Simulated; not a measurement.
# Density of states and valence spectrum of HfNBr bilayer

HfNBr bilayer, with a = 3.522 Å and b = 4.083 Å in the plane. Computed with PBEsol (a plane-wave cutoff of 420 eV and 8 × 6 × 1 k-points). Each shell's density of states is weighted with its atomic cross section and its angular factor (unpolarised light, analyser at 45°) and broadened (Gaussian of 0.45 eV, Lorentzian of 0.05 eV growing by 0.08 eV per eV of depth). Atoms further below the surface count less.

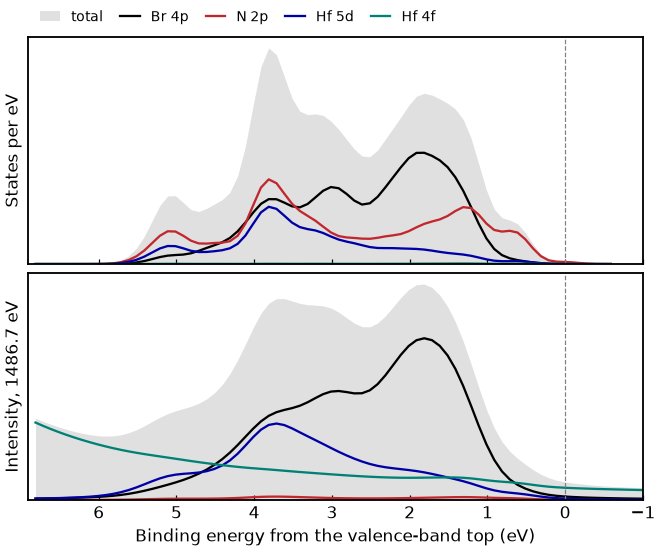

Of the filled states in the plot 34 % are N 2p, but they give 2 % of the intensity that these states yield at 1486.7 eV, since their cross section per electron is small. In the plot the spectrum peaks at 1.8 eV (Br 4p, 75 %) and 3.6 eV (a mix, Br 4p first with 45 %). Another strong line lies outside the plot: Hf 4f at 11.1 eV. Measured levels of such inner shells lie deeper. Spin–orbit coupling, left out here, splits the Hf 4f line. With the lifetime broadening chosen here, its tail reaches into the plot and counts in the shares. Deeper filled states (mostly Br 4s, near 13.8 eV) aren't shown.

Measured spectra hold satellites and a background too, and their peaks are shifted by self-energy effects. Spin–orbit coupling is left out; it splits the Hf 4f level in two, over 1 eV apart. PBEsol also puts this level too high.

The run (SCF, states at listed k-points and DOS, PBEsol, HfBrN, 12 atoms, k-mesh 8×6×1, cutoff 420 eV) took 35 s on 4 threads of Intel Xeon at 2.70GHz, shared host.
